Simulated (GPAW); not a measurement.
# The band structure of CuCl

Nantokite (CuCl), cubic, space group F4̄3m (No. 216); a = 5.406 Å. The plot shows bands computed with PBE in GPAW (a plane-wave cutoff of 600 eV). Dots are the computed points. Zero is the top of the valence band.

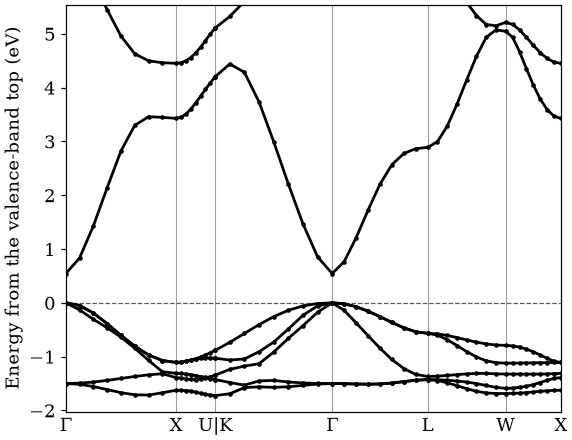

Both band edges lie at Γ on this path. The gap is 0.54 eV and direct on this path, to within 0.01 eV. The top valence bands (5 of them) reach down to −1.7 eV. Gaps from PBE tend to fall short of measured ones, often by a third or more.

| point | highest filled (eV) | lowest empty (eV) | difference (eV) |
| --- | --- | --- | --- |
| Γ | 0.00 | 0.54 | 0.54 |
| X | −1.11 | 3.43 | 4.54 |
| U | −0.88 | 4.20 | 5.09 |
| K | −0.88 | 4.20 | 5.09 |
| L | −0.57 | 2.89 | 3.46 |
| W | −0.79 | 5.05 | 5.84 |

Wall times in the study that this comes from, which may hold more runs than are used here (GPAW, PBE, CuCl, 2 atoms, cutoff 600 eV), all on 4 MPI ranks of Arm Neoverse V1, shared host:

| run | k-mesh | wall time |
| --- | --- | --- |
| SCF | 8×8×8 | 8.6 s |
| bands | – | 9.5 s |

Each time is that of one step. Some steps read the files of earlier runs, which need not all be listed here.
